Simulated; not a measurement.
Single-point calculation, with input and output: Cs

Cs (I4₁/amd, 2 atoms in the cell), computed with DFT r2SCAN, scalar-relativistic, plane waves, PAW, no spin polarisation.

The structure derives from a Materials Project entry. Figures and captions count atoms from 1; the log counts them from 0 in places.

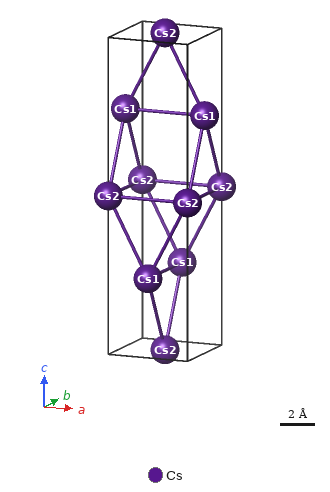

Fig. 1: The structure as given in the input (ball-and-stick view of the cell 2 times as large as that of the calculation, set on its symmetry axes, seen slightly off an axis; atoms are numbered from 1 in the order of the input). Near neighbours in the crystal (not all of them lie inside the picture): Cs has 8 Cs at 5.11 to 5.44 Å.

**Input**
```yaml
crystal:
  lattice:
    - [-2.5538463026, 2.5538463026, 9.5960667852]
    - [2.5538463026, -2.5538463026, 9.5960667852]
    - [2.5538463026, 2.5538463026, -9.5960667852]
  atoms:
    - { symbol: Cs, position: [0.25, 0.75, 0.5] }
    - { symbol: Cs, position: [0.5, 0.5, 0.0] }
basis:
  ecutwfc: 500
kpoints:
  mp_grid: { grid: [6, 6, 6] }
hamiltonian:
  xc: r2scan
scf:
  occupations: { method: gaussian, width: 0.1 }
output:
  forces: true
  stress: true
  eigenvalues: true
```

Run as:
```bash
dft run input.yaml --threads 1 --pin off --max-ram 1228MiB --backend cpu --events-out ev --progress --plain --runs-dir out
```

**What the program printed**
```
basis.fft_grid_basis auto: the FFT boxes are laid along the combinations [[1, 0, 1], [0, 1, 1], [0, 0, 1]] of the cell's own vectors, 5.108, 5.108 and 10.253 Å long. The dense box has 40×40×75 points. Along the cell's own vectors, as sized, it would have 75×75×75, 3.52 times as many. Of the 16 symmetry operations that the crystal satisfies within crystal.symmetry.tolerance (time reversal apart; of a slab, those that keep its plane) the dense box along the cell's own vectors carries 16, and the one as laid loses 12 of those. basis.fft_grid_basis: typed keeps the cell's own vectors: state it where this run's energies or levels are differenced outside the engine with another run's, or held beside a run that keeps those vectors.
Engine: dft, aarch64-unknown-linux-gnu
Pseudopotentials: kind: paw
Pseudopotential: Cs, paw, valence charge 9, recommended cutoff 500 eV (meta_gga), Cs.paw
Functional definition: r2SCAN
  parameter k0 = 0.174
  parameter k1 = 0.065
  parameter a1 = 4.9479
  exchange = r2scan_x(k0 = k0, k1 = k1, a1 = a1)
  correlation = r2scan_c
Crystal: 2 atoms, lattice volume = 250.347 Å³
Basis set: ecut = 500 eV, 6387 PW (Γ), FFT grids on a1+a3, a2+a3, a3, exchange–correlation on 160×160×300 points (64 copies of the dense FFT grid, shifted against one another)
Bands: 13, of which v1, the nominal top of the filled ones, is band 9 counted from 1 (8 counted from 0)
Symmetry: 16 space group operations
Space group: I41/amd (ITA 141), of the structure as read, at distance tolerance 6.3e-5 Å
k-points: 30 of 216
Non-local potential: Cs, projectors of the file, l = 0: 3, l = 1: 2, l = 2: 2, l = 3: 2
PAW form: soft (Blöchl's): semilocal exchange-correlation on the pseudo side does not see the compensation charge
PAW frozen core: Cs, regenerated for the run's functional (the file was generated under x = pbe(κ = 0.804, μ = 0.2195149727645171), c = pbe(β = 0.06672455060314922))
PAW one-centre angular grid: Cs, 302 points (default); XC on 160 Gauss nodes
Initial density: superposition of atomic densities (neutral atoms: chi_scale 0, normalization atom), corrected by the library's trained network
Initial wavefunctions: pseudopotential atomic-orbital guess
Functional: x = r2scan, c = r2scan; τ floored in thin density (d = 2e-4 eV/Å³)
SCF iter   1: F=—  HF=-11371.728485 eV  |F-HF|=—  |Δ(HF+E_count)|=         —  Δρ=2.18e-3  dr2=2.00e-2  dr2_τ=3.39e-4  ethr=1.77e-3  ⟨swp⟩=6.4  Hψ=2580  notcnv=0
preconditioner: auto → Kerker (q_TF=auto, 1.759 Å⁻¹)  [metal: Δε(μ)=0.047 eV  Ē_g=1.710 eV  σ=0.100 eV  W_gap=0.26  n_scr=24 (ndim 8)  ℏωp=3.3 eV  f_vac=0.000  D(μ)=2.32/eV (n_scr^D=10)]
SCF iter   2: F=—  HF=-11371.736203 eV  |F-HF|=—  |Δ(HF+E_count)|=   7.72e-3  Δρ=1.26e-3  dr2=1.02e-2  dr2_τ=1.66e-4  ethr=1.11e-4  ⟨swp⟩=2.0  Hψ=1011  notcnv=0  defer=2
SCF iter   3: F=—  HF=-11371.738674 eV  |F-HF|=—  |Δ(HF+E_count)|=   2.47e-3  Δρ=4.53e-4  dr2=2.54e-3  dr2_τ=1.51e-5  ethr=5.67e-5  ⟨swp⟩=2.2  Hψ=701  notcnv=0  defer=2
SCF iter   4: F=—  HF=-11371.740073 eV  |F-HF|=—  |Δ(HF+E_count)|=   1.40e-3  Δρ=1.75e-4  dr2=2.74e-4  dr2_τ=6.61e-6  ethr=1.41e-5  ⟨swp⟩=2.1  Hψ=604  notcnv=0  defer=2
SCF iter   5: F=—  HF=-11371.740064 eV  |F-HF|=—  |Δ(HF+E_count)|=   8.62e-6  Δρ=4.51e-5  dr2=1.44e-5  dr2_τ=1.65e-7  ethr=1.52e-6  ⟨swp⟩=2.0  Hψ=662  notcnv=0  defer=2
SCF iter   6: F=—  HF=-11371.740105 eV  |F-HF|=—  |Δ(HF+E_count)|=   4.10e-5  Δρ=2.46e-5  dr2=7.43e-6  dr2_τ=7.26e-9  ethr=8.03e-8  ⟨swp⟩=2.0  Hψ=616  notcnv=0  defer=2
SCF iter   7: F=—  HF=-11371.740109 eV  |F-HF|=—  |Δ(HF+E_count)|=   3.83e-6  Δρ=1.03e-5  dr2=1.10e-6  dr2_τ=3.77e-9  ethr=4.13e-8  ⟨swp⟩=2.1  Hψ=663  notcnv=0  defer=2
SCF iter   8: F=-11371.740108 eV  HF=-11371.740108 eV  |F-HF|=3.16e-8  |Δ(HF+E_count)|=   9.38e-7  Δρ=2.82e-6  dr2=8.16e-8  dr2_τ=3.39e-10  ethr=5.56e-10  ⟨swp⟩=5.6  Hψ=2497  notcnv=0
SCF 1 converged in 8 iterations: F = -11371.740108 eV  dr2 = 8.16e-8
  greatest PAW one-centre occupation: 0.916 electrons in one spin orbital (limit 2), on the Cs atom at site 1 (counted from 0), in its partial waves of l = 0
```

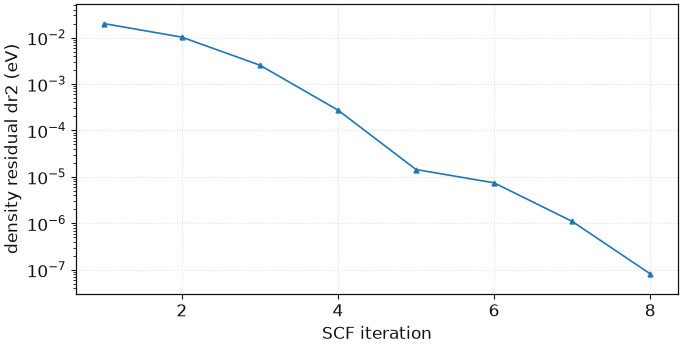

Fig. 2: Convergence of the self-consistent field: density residual dr2 against the SCF iteration. The residual falls at every step.

```
SCF converged after 8 iterations
Free energy (F): -11371.740108 eV
Harris-Foulkes:  -11371.740108 eV  (|F-HF|=3.16e-8)
Internal energy: -11371.728579 eV  (E = F + TS)
E sigma→0 (E₀):  -11371.734344 eV
Entropy (-TS):   -0.011529 eV (-5.764 meV/atom)
Fermi energy:    2.017285 eV
--- Per-component energies (eV) ---
  E_band       = -201.851776
  E_kinetic    = 281.399851
  E_local      = -829.653016  (includes V_loc(G=0)·N_el)
  E_nonlocal   = 58.540410
  E_hartree    = 292.444814
  E_xc         = -321.624288
  E_vxc        = -271.026169  (∫ρ·V_xc dr)
  E_paw        = -10186.610875  (= ΣΔE_a)
  E_vpaw       = -39.593067  (= ΣTr[D̂ρ^β])
  E_aug_tail   = -0.000000  (compensation charges beyond the density's cutoff)
  E_vtau       = 13.593096  (kinetic-family band-sum trace: ∫τ·v_τ [+ j·A + Jᵃ·Aᵃ] dr)
  E_ewald      = -666.325234
  E_core_change = 0.099758  (= ΣΔE_core)
  E_smearing   = -0.011529  (= −TS)
  E_closure    = 0.000000  (closes the sum)
  Σ components = -11371.740108   (vs F -11371.740108, Δ=0.00e0)
--- Forces (eV/Å), atoms counted from 1 ---
  atom   1  Cs     0.00000000     0.00000000     0.00000000
  atom   2  Cs     0.00000000    -0.00000000     0.00000000
  max |Σ_I F_I| component: 6.51e-19 eV/Å
--- Stress (GPa, compression-positive) ---
        0.011507       0.000000       0.000000
        0.000000       0.011507       0.000000
        0.000000       0.000000      -0.014730
  P = ⅓ Tr σ = 0.0028 GPa (0.028 kbar)
--- Band table (eV; the first three rows and the last of 30) ---
  k-point 0: bands = ["-22.9666", "-22.9619", "-9.4618", "-9.3486", "-9.3486", "-9.3474", "-9.3441", "-9.3441", "0.2981", "1.9917", "2.4052", "3.7630", "3.7785"]
  k-point 1: bands = ["-22.9636", "-22.9596", "-9.4479", "-9.3807", "-9.3789", "-9.3772", "-9.3716", "-9.3447", "0.7395", "2.4655", "2.4778", "3.8822", "3.9355"]
  k-point 2: bands = ["-22.9575", "-22.9552", "-9.4433", "-9.4377", "-9.4356", "-9.4343", "-9.3979", "-9.3506", "1.8341", "2.8791", "2.9068", "3.2696", "4.1200"]
  k-point 29: bands = ["-22.9642", "-22.9642", "-9.4054", "-9.4054", "-9.3546", "-9.3546", "-9.3381", "-9.3381", "0.8525", "0.8525", "3.3584", "3.3584", "3.9758"]
```

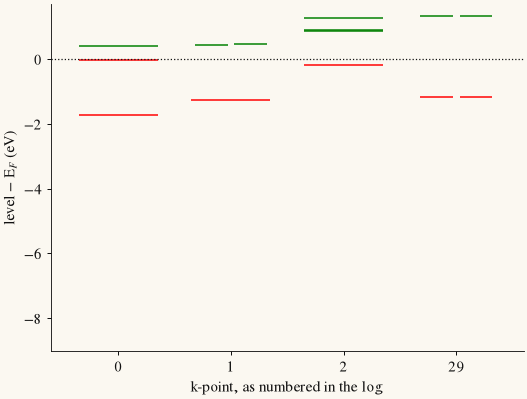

Fig. 3: Kohn–Sham levels near the Fermi level (dotted) at the few k-points that the log prints; levels within 0.02 eV of each other stand side by side. The system is metallic on the full mesh.

**Summary**

```json
{"quantity": "outcome", "value": "converged"}
{"quantity": "space group (tolerance 0.01 Å)", "value": "I4₁/amd (141)"}
{"quantity": "electrons treated", "value": "18"}
{"quantity": "free energy", "value": "−11371.7401 eV"}
{"quantity": "Fermi energy", "value": "2.017 eV"}
{"quantity": "gap on the k-point mesh", "value": "none (metallic)"}
{"quantity": "pressure", "value": "0.00 GPa"}
{"quantity": "largest force (length of the vector)", "value": "under 0.001 eV/Å"}
{"quantity": "hardware", "value": "1 thread of an Arm (aarch64) CPU, shared host"}
{"quantity": "wall time", "value": "18 s"}
{"quantity": "peak memory", "value": "0.95 GiB"}
```
